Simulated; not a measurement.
## V_O (+1) in a 216-atom cell of MgO (Fm-3m)

Aim: the structure, spin and electronic states of V_O in MgO (Fm-3m) with charge +1. The model is a cell of 216 host atoms with 1 O taken out.

Program: an electronic-structure code. Level of theory: plane-wave PAW DFT, PBEsol and PBE0; relaxation and single points of a defect supercell at fixed charge in a uniform background. Results are calculated unless marked as measured.

### 1. The structure

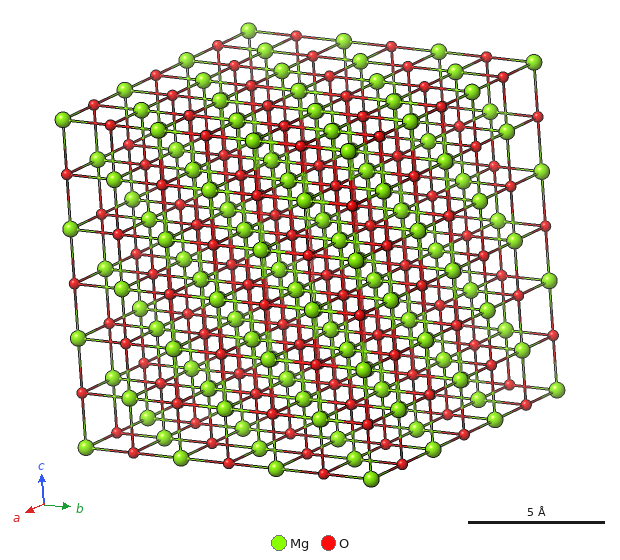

The starting structure, seen slightly off an axis (magnesium green, oxygen red). Some periodic images of atoms are drawn too.

The cell holds 215 atoms: 108 Mg and 107 O. Cell: a = 12.606 Å, b = 12.606 Å, c = 12.606 Å, α = 90.0°, β = 90.0°, γ = 90.0°. It derives from MgO (space group Fm-3m). Nearest the centre at fractional (0.500, 0.500, 0.500): Mg107 at 2.10 Å, Mg108 at 2.10 Å, Mg106 at 2.10 Å, Mg115 at 2.10 Å, Mg177 at 2.10 Å, Mg130 at 2.10 Å, O110 at 2.97 Å, O111 at 2.97 Å. The cell carries charge +1.

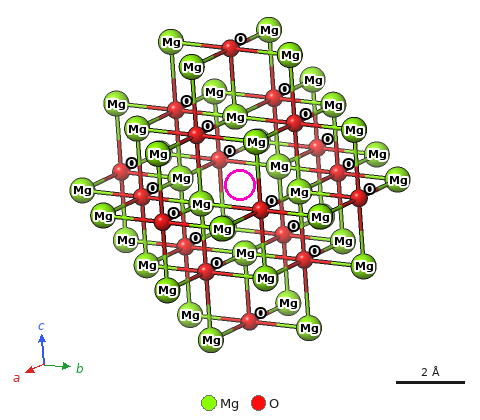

The atoms within 5 Å of the centre. A ring marks the centre wherever it is empty.

The host's dielectric constants go in as inputs: 3.23 for the electrons alone, 10.09 with the ions, computed on the host (DFPT, PBEsol).

The cell's shortest repeat is 12.6 Å.

The total moment is held at 1 μB.

### 2. Geometry, PBEsol

Random displacements of about 0.05 Å break the site symmetry at the start, so that the relaxation can reach a distorted minimum if there is one. Forces are taken at one point at (¼, ¼, ¼). The cell holds 1 electron fewer than the neutral one, with a uniform background that keeps it neutral on the whole. The electron count is odd, so at least one spin is unpaired; this run locks the moment at 1 μB.

qp1_M1.relax/input.yaml

```yaml
crystal:
  lattice:
    - [4.20184348, 0.0, 0.0]
    - [0.0, 4.20184348, 0.0]
    - [0.0, 0.0, 4.20184348]
  atoms:
    - { symbol: Mg, position: [0.0, 0.0, 0.0] }
    - { symbol: Mg, position: [0.0, 0.5, 0.5] }
    - { symbol: Mg, position: [0.5, 0.0, 0.5] }
    - { symbol: Mg, position: [0.5, 0.5, 0.0] }
    - { symbol: O, position: [0.0, 0.0, 0.5] }
    - { symbol: O, position: [0.0, 0.5, 0.0] }
    - { symbol: O, position: [0.5, 0.0, 0.0] }
    - { symbol: O, position: [0.5, 0.5, 0.5] }
  supercell: [3, 3, 3]
  defects: [{ vacancy: 111 }]
total_charge: 1
basis:
  ecutwfc: 420
  xc_grid: 2
hamiltonian:
  xc: pbesol
kpoints:
  mp_grid: { grid: [1, 1, 1], shift: [0.25, 0.25, 0.25] }
magnetization:
  spin_polarized: true
  initial_magnetization: 1
  spin_locking: { lock_magnetization: hard }
scf:
  occupations: { method: fixed }
  max_iter: 100
output:
  forces: true
  charged_corrections:
    epsilon: 3.23
    static_epsilon: 10.09
    defect_position: [0.5, 0.5, 0.5]
relax:
  f_tol: 0.02
  max_steps: 60
  random_displacement: { amplitude: 0.05, seed: 12 }
checkpoint:
  write: "../qp1_M1.relax.run"
  compress: false
  write_wavefunctions: true
  write_every: 100000
```

The run is started by

```bash
$ dft run input.yaml --threads 10 --pin off --max-ram 65945MiB --backend cuda --events-out ev --progress --plain --runs-dir out
```

Numbers of over 12 decimals in the logs are rounded to 6 here.

Output:

```text
[... repeated set-up lines and file paths are left out, and long positions are rounded to six places ...]
Engine: dft, x86_64-unknown-linux-gnu
Pseudopotentials: kind: paw
Pseudopotential: Mg, paw, valence charge 10, recommended cutoff 420 eV (normal), Mg.paw
Pseudopotential: O, paw, valence charge 6, recommended cutoff 420 eV (normal), O.paw
Functional definition: PBEsol
  exchange = pbesol_x
  correlation = pbesol_c
device memory: the entry about to start is reckoned to put 17.9 GiB on a device that reports 78.6 GiB free
GPU FFT provider: cuFFT
GPU libraries: cuBLAS 13.8.2, cuFFT 12.4.0, cuSOLVER 12.3.4
Crystal: 215 atoms, lattice volume = 2003.011 Å³
Basis set: ecut = 420 eV, 39127 PW (Γ), exchange–correlation on 180×180×180 points (8 copies of the dense FFT grid, shifted against one another)
Bands: 1076, of which v1, the nominal top of the filled ones, is band 861 counted from 1 (860 counted from 0)
Symmetry: 1 space group operations
k-points: 1
Non-local potential: Mg, projectors of the file, l = 0: 3, l = 1: 2, l = 2: 1
Non-local potential: O, projectors of the file, l = 0: 2, l = 1: 2, l = 2: 1
PAW form: soft (Blöchl's): semilocal exchange-correlation on the pseudo side does not see the compensation charge
PAW frozen core: Mg, regenerated for the run's functional, and the local potential with it (the file was generated under x = pbe(κ = 0.804, μ = 0.219515), c = pbe(β = 0.066725))
PAW frozen core: O, regenerated for the run's functional, and the local potential with it (the file was generated under x = pbe(κ = 0.804, μ = 0.219515), c = pbe(β = 0.066725))
PAW one-centre angular grid: Mg, 110 points (default); XC on 64 Gauss nodes
PAW one-centre angular grid: O, 110 points (default); XC on 64 Gauss nodes
Initial density: superposition of atomic densities (chi_scale 0.1, normalization cell, long waves kept (reshape's long-wave potential 0.39 eV rms))
Starting moments: Σ|m| = 1 μB on 215 of 215 sites
Initial wavefunctions: pseudopotential atomic-orbital guess
GPU buffer pool allocated for 729000 grid points (all kernels)
GPU transforms: local potential and band sums: pruned to the plane-wave sphere, on 90×90×90
Functional: x = pbesol(κ = 0.804, μ = 0.123457), c = pbesol(β = 0.046)
SCF iter   1: F=—  HF=-266843.436153 eV  |F-HF|=—  |Δ(HF+E_count)|=         —  Δρ=3.71e-2 (↑3.62e-2 ↓3.71e-2)  dr2=5.49e1  dr2_m=6.37e-2  M=1.000 μB ∫|m|=1.057 μB  β_m=0.30  ethr=3.10e-3  ⟨swp⟩=4.0  Hψ=6153  notcnv=0  defer=422
preconditioner: auto → Resta (q_TF=auto, 2.660 Å⁻¹)  ε∞=3.4  [insulator: Δε(μ)=0.608 eV  Ē_g=15.671 eV  n_scr=618 (ndim 8)  ℏωp=24.3 eV  f_vac=0.000  ε∞_Penn≈3.4]
spin=Collinear: Resta preconditioning applied to the charge; magnetization (m = ρ↑ − ρ↓) channel mixes plain (no charge-response kernel on spin).
SCF iter   2: F=—  HF=-266837.015904 eV  |F-HF|=—  |Δ(HF+E_count)|=    6.42e0  Δρ=2.56e-2 (↑2.50e-2 ↓2.56e-2)  dr2=2.82e1  dr2_m=3.68e-2  M=1.000 μB ∫|m|=1.057 μB  β_m=0.62  ethr=3.10e-3  ⟨swp⟩=2.0  Hψ=2305  notcnv=0  defer=422
SCF iter   3: F=—  HF=-266835.754203 eV  |F-HF|=—  |Δ(HF+E_count)|=    1.26e0  Δρ=4.58e-3 (↑4.58e-3 ↓4.58e-3)  dr2=9.60e-1  dr2_m=7.12e-4  M=1.000 μB ∫|m|=1.056 μB  β_m=0.68  ethr=1.64e-3  ⟨swp⟩=2.0  Hψ=3244  notcnv=0  defer=426
SCF iter   4: F=—  HF=-266835.939103 eV  |F-HF|=—  |Δ(HF+E_count)|=   1.85e-1  Δρ=1.49e-3 (↑1.47e-3 ↓1.49e-3)  dr2=1.54e-1  dr2_m=5.58e-5  M=1.000 μB ∫|m|=1.058 μB  β_m=0.68  ethr=5.58e-5  ⟨swp⟩=2.5  Hψ=2876  notcnv=0  defer=426
SCF iter   5: F=—  HF=-266835.945544 eV  |F-HF|=—  |Δ(HF+E_count)|=   6.44e-3  Δρ=3.82e-4 (↑3.82e-4 ↓3.82e-4)  dr2=6.62e-3  dr2_m=1.37e-5  M=1.000 μB ∫|m|=1.052 μB  β_m=0.82  ethr=8.95e-6  ⟨swp⟩=2.5  Hψ=2593  notcnv=0  defer=427
SCF iter   6: F=—  HF=-266835.954368 eV  |F-HF|=—  |Δ(HF+E_count)|=   8.82e-3  Δρ=2.46e-4 (↑2.43e-4 ↓2.46e-4)  dr2=3.35e-3  dr2_m=9.69e-7  M=1.000 μB ∫|m|=1.050 μB  β_m=0.69  ethr=3.85e-7  ⟨swp⟩=2.0  Hψ=2594  notcnv=0  defer=427
SCF iter   7: F=—  HF=-266835.953805 eV  |F-HF|=—  |Δ(HF+E_count)|=   5.64e-4  Δρ=2.85e-5 (↑2.84e-5 ↓2.85e-5)  dr2=3.57e-5  dr2_m=7.71e-8  M=1.000 μB ∫|m|=1.049 μB  β_m=0.84  ethr=1.95e-7  ⟨swp⟩=2.0  Hψ=2593  notcnv=0  defer=427
SCF iter   8: F=-266835.953840 eV  HF=-266835.953840 eV  |F-HF|=1.09e-7  |Δ(HF+E_count)|=   3.52e-5  Δρ=9.54e-6 (↑9.45e-6 ↓9.54e-6)  dr2=4.49e-6  dr2_m=6.63e-9  M=1.000 μB ∫|m|=1.049 μB  ethr=5.81e-10  ⟨swp⟩=3.0  Hψ=5383  notcnv=0
SCF 1 converged in 8 iterations: F = -266835.953840 eV  dr2 = 4.49e-6
  greatest PAW one-centre occupation: 1.000 electrons in one spin orbital (limit 2), on the Mg atom at site 161 (counted from 0), in its partial waves of l = 0
relax step   1: F+E_penalty+E_count = -266835.95383984 eV  Δ(F+E_penalty+E_count) = +0.000e0 eV  max|allowed force component| = 1.905e0 eV/Å  Δτ_max = 0.0000 Å  (8 SCF iters, dr2 threshold 1.00e-5 eV, accepted)
[... the SCF cycles and remarks between the steps are left out from here to the last step ...]
relax step   2: F+E_penalty+E_count = -266838.56362507 eV  Δ(F+E_penalty+E_count) = -2.610e0 eV  max|allowed force component| = 6.471e-1 eV/Å  Δτ_max = 0.1104 Å  (6 SCF iters, dr2 threshold 1.00e-4 eV, accepted)
relax step   3: F+E_penalty+E_count = -266839.79404328 eV  Δ(F+E_penalty+E_count) = -1.230e0 eV  max|allowed force component| = 4.548e-2 eV/Å  Δτ_max = 0.0639 Å  (6 SCF iters, dr2 threshold 2.62e-5 eV, accepted)
SCF iter   1: F=—  HF=-266839.789487 eV  |F-HF|=—  |Δ(HF+E_count)|=         —  Δρ=1.15e-4 (↑1.08e-4 ↓1.15e-4)  dr2=9.12e-4  dr2_m=2.34e-6  M=1.000 μB ∫|m|=1.042 μB  β_m=0.30  ethr=6.33e-7  ⟨swp⟩=5.0  Hψ=4205  notcnv=0  defer=426
SCF iter   2: F=—  HF=-266839.789440 eV  |F-HF|=—  |Δ(HF+E_count)|=   4.71e-5  Δρ=8.16e-5 (↑7.72e-5 ↓8.16e-5)  dr2=4.61e-4  dr2_m=1.21e-6  M=1.000 μB ∫|m|=1.042 μB  β_m=0.65  ethr=5.30e-8  ⟨swp⟩=1.0  Hψ=2296  notcnv=0  defer=424
SCF iter   3: F=—  HF=-266839.789339 eV  |F-HF|=—  |Δ(HF+E_count)|=   1.01e-4  Δρ=1.59e-5 (↑1.51e-5 ↓1.59e-5)  dr2=1.42e-5  dr2_m=1.96e-8  M=1.000 μB ∫|m|=1.042 μB  β_m=0.59  ethr=2.68e-8  ⟨swp⟩=2.0  Hψ=3241  notcnv=0  defer=419
SCF iter   4: F=—  HF=-266839.796053 eV  |F-HF|=—  |Δ(HF+E_count)|=   6.71e-3  Δρ=4.76e-6 (↑4.68e-6 ↓4.76e-6)  dr2=1.13e-6  dr2_m=7.68e-9  M=1.000 μB ∫|m|=1.042 μB  β_m=0.79  ethr=8.28e-10  ⟨swp⟩=2.0  Hψ=3238  notcnv=0  defer=416
SCF iter   5: F=—  HF=-266839.796054 eV  |F-HF|=—  |Δ(HF+E_count)|=   2.40e-7  Δρ=1.41e-6 (↑1.39e-6 ↓1.41e-6)  dr2=1.12e-7  dr2_m=3.69e-10  M=1.000 μB ∫|m|=1.042 μB  β_m=0.73  ethr=6.54e-11  ⟨swp⟩=2.0  Hψ=3457  notcnv=0  defer=416
SCF iter   6: F=-266839.796054 eV  HF=-266839.796054 eV  |F-HF|=8.79e-9  |Δ(HF+E_count)|=   1.78e-8  Δρ=5.20e-7 (↑4.90e-7 ↓5.20e-7)  dr2=1.56e-8  dr2_m=8.08e-11  M=1.000 μB ∫|m|=1.042 μB  ethr=5.81e-12  ⟨swp⟩=3.0  Hψ=5378  notcnv=0
SCF 4 converged in 6 iterations: F = -266839.796054 eV  dr2 = 1.56e-8
relax step   4: F+E_penalty+E_count = -266839.79605366 eV  Δ(F+E_penalty+E_count) = -2.010e-3 eV  max|allowed force component| = 1.245e-3 eV/Å  Δτ_max = 0.0050 Å  (6 SCF iters, accepted)
NSCF: frozen V_eff on 1 k-points
the search or the solves at the SCF's close seem to have found levels that the self-consistency loop had missed (the run counts 1). By its estimate they hold under 1e-12 electrons; where the run keeps them, the occupations were computed again with them
SCF converged after 6 iterations
Stability checked in part: among states of this total moment the steps that led to this state did not find it unstable. No probe was made; neither looks for a lower state of another moment (fixed_total_moment; see scf.lower_state_search)
Magnetization: 1.0000 μB (861.0000 up, 860.0000 down)
Absolute magnetization: 1.0403 μB (∫|ρ↑−ρ↓|, with the PAW one-centre terms)
Spin contamination: 0.0021 ħ² per cell (⟨S²⟩ above its minimum at these occupations)
Per-site moments (μB) at R_I (Å): [(8.109082933107247e-7, 0.866941), (2.1562447424067504e-6, 0.866177), (2.156375217281391e-6, 0.866170), [... 212 left out ...]
Free energy (F): -266839.796054 eV
Harris-Foulkes:  -266839.796054 eV  (|F-HF|=8.79e-9)
Internal energy: -266839.796054 eV  (E = F + TS)
E sigma→0 (E₀):  -266839.796054 eV
Fermi energy:    9.968322 (↑ 9.968322, ↓ 8.019285) eV
--- Per-component energies (eV) ---
  E_band       = -31450.290825
  E_kinetic    = 27371.321127
  E_local      = -173039.756581  (includes V_loc(G=0)·N_el)
  E_nonlocal   = 15476.928578
  E_hartree    = 59840.053459
  E_xc         = -11147.119081
  E_vxc        = -14363.761174  (∫ρ·V_xc dr)
  E_paw        = -46618.991714  (= ΣΔE_a)
  E_vpaw       = -6575.403065  (= ΣTr[D̂ρ^β])
  E_aug_tail   = 0.268722  (compensation charges beyond the density's cutoff)
  E_ewald      = -138732.633494
  E_core_change = 10.132931  (= ΣΔE_core)
  E_smearing   = -0.000000  (= −TS)
  E_closure    = -0.000000  (closes the sum)
  E_deformation_potential = 18.436971  (in the stress; not in F)
  Σ components = -266839.796054   (vs F -266839.796054, Δ=0.00e0)
--- Forces (eV/Å), atoms counted from 1 ---
  atom   1  Mg     0.00017812    -0.00014075     0.00014259
  atom   2  Mg    -0.00013246    -0.00058079    -0.00068825
  [... 103 atoms left out ...]
  atom 106  Mg     0.00077604    -0.00051239    -0.00018819
  atom 107  Mg    -0.00022668     0.00001473    -0.00015292
  atom 108  Mg    -0.00027818    -0.00034900     0.00016409
  atom 109  O      0.00046506     0.00065339     0.00012225
  atom 110  O      0.00043326     0.00000398     0.00020653
  atom 111  O     -0.00033055     0.00038716     0.00029965
  [... 3 atoms left out ...]
  atom 115  Mg     0.00002554    -0.00009224     0.00027494
  [... 14 atoms left out ...]
  atom 130  Mg    -0.00015150    -0.00008736     0.00000223
  [... 3 atoms left out ...]
  atom 134  O     -0.00018721    -0.00032520     0.00036151
  [... 42 atoms left out ...]
  atom 177  Mg    -0.00082432    -0.00002246    -0.00004119
  [... 38 atoms left out ...]
  max |Σ_I F_I| component: 2.87e-4 eV/Å
--- Charged-cell corrections in eV (Makov–Payne, q = +1.000 e, ε = 10.090) ---
  F (periodic)     = -266839.796054  (uncorrected; the corrections below are reported, never added to it)
  E_corr1          = +0.160611  (monopole, q²α_M/2εL)
  F Makov-Payne    = -266839.635443  (F + E_corr1; no measured alignment; for a localised charge, not one spread in a band: unchecked)
  no potential alignment in this run, which stands beside a crystal: run the host's input off dft write-host-input, and read the two finished runs by dft place-levels (neither reads a slab, a wire or a sheet, whose cell leaves a vacuum)
--- Band table (eV) ---
  k-point 0 ↑: bands = ["-64.0639", "-64.0623", "-64.0623", "-64.0621", [... 1068 left out ...] "20.5062", "20.5289", "20.5537", "20.5537"]
  k-point 0 ↓: bands = ["-64.0552", "-64.0537", "-64.0536", "-64.0535", [... 1068 left out ...] "20.5106", "20.5336", "20.5576", "20.5576"]
--- Relaxed structure (4 steps of the walk, 4 accepted, 0 SCFs on fresh bases) ---
  F+E_penalty+E_count = -266839.79605366 eV   max|allowed force component| = 1.245e-3 eV/Å
  atoms:
    - { symbol: Mg, position: [-5.272863800350316e-6, 5.482514328504798e-5, -0.000332] }
    - { symbol: Mg, position: [-1.4914378172067272e-6, 0.166633, 0.166250] }
    [... 103 atoms left out ...]
    - { symbol: Mg, position: [0.325295, 0.500056, 0.499671] }
    - { symbol: Mg, position: [0.499998, 0.325361, 0.499668] }
    - { symbol: Mg, position: [0.499999, 0.500056, 0.324976] }
    - { symbol: O, position: [0.335048, 0.335104, 0.499668] }
    - { symbol: O, position: [0.335048, 0.500054, 0.334724] }
    - { symbol: O, position: [0.500000, 0.335107, 0.334722] }
    [... 3 atoms left out ...]
    - { symbol: Mg, position: [0.499997, 0.500054, 0.674362] }
    [... 14 atoms left out ...]
    - { symbol: Mg, position: [0.499999, 0.674747, 0.499671] }
    [... 3 atoms left out ...]
    - { symbol: O, position: [0.499998, 0.665001, 0.334723] }
    [... 42 atoms left out ...]
    - { symbol: Mg, position: [0.674697, 0.500053, 0.499672] }
    [... 38 atoms left out ...]
```

The job ended after 17 s (1 × NVIDIA H100 80GB HBM3 with 10 threads of AMD EPYC 7R13 (Zen 3), shared host; peak memory 6 GiB; 43 s of CPU time).

Relaxation path:

| step | energy less that of the first step (eV) | largest force component (eV/Å) |
| --- | --- | --- |
| 1 | 0.0000 | 1.9050 |
| 2 | -2.6098 | 0.6471 |
| 3 | -3.8402 | 0.0455 |
| 4 | -3.8422 | 0.0012 |

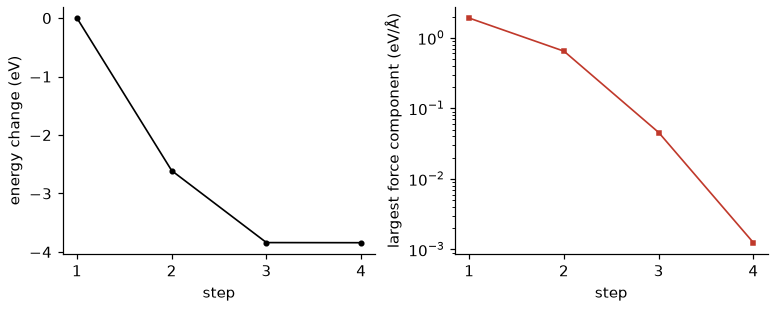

Energy and largest force along the relaxation.

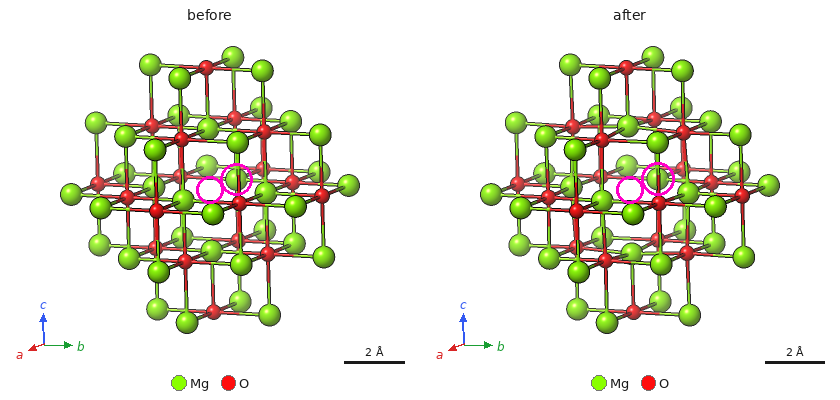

Before and after: the atoms that start within 5 Å of the centre. Mg106, which moves most, is ringed if it is among them. A ring with no atom in it marks the empty centre.

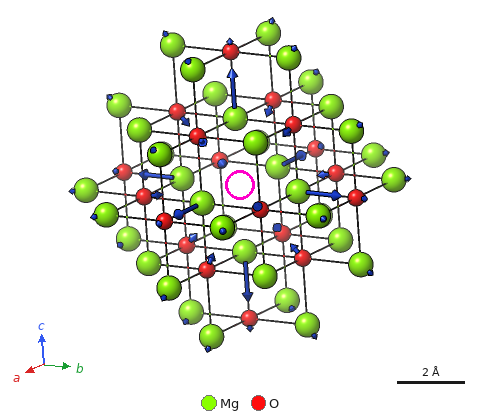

Displacements in the relaxation from the typed sites near the centre, exaggerated, the mean shift taken out; the longest in the cell stands for 0.10 Å. A ring marks the centre wherever it is empty.

The atoms that moved most (Å, from the sites as typed, ahead of the random displacement, the mean shift of all atoms taken out):

```
 atom      dx      dy      dz  length
Mg106  -0.101   0.000   0.000   0.101
Mg177   0.101   0.000   0.000   0.101
Mg108   0.000   0.000  -0.101   0.101
Mg130   0.000   0.101   0.000   0.101
Mg107   0.000  -0.101   0.000   0.101
Mg115   0.000   0.000   0.101   0.101
 O118   0.000   0.022  -0.022   0.031
 O117   0.022   0.000  -0.022   0.031
```

The largest force component ends at 0.0012 eV/Å, within the tolerance of 0.02 eV/Å. The energy fell by 3.84 eV, counted from the randomly displaced start.

The atoms nearest to the centre after the run:

```
 atom  distance (Å)
Mg115         2.198
Mg107         2.201
Mg177         2.202
Mg106         2.202
Mg130         2.203
Mg108         2.206
 O118         2.937
 O117         2.938
 O189         2.938
 O142         2.938
 O180         2.940
 O109         2.940
 O204         2.941
 O132         2.941
 O111         2.943
 O181         2.943
```

[end of part 1 of 3]

[Logs are printed without paths, hosts, clocks, repeated set-up lines and the standing remarks that a program may print on its own settings, such as how far it seeks lower states.]

[Hosts, paths, dates, database ids (printed as entryN), source tags and the programs' standing remarks are cut or masked in the printed files.]

[A defect's name tells the site on which it was built; relaxed atoms can leave that site.]

[For some hosts the program warned that the k-mesh of the response run may be too coarse for force constants and the static dielectric constant; such warnings are not shown here.]
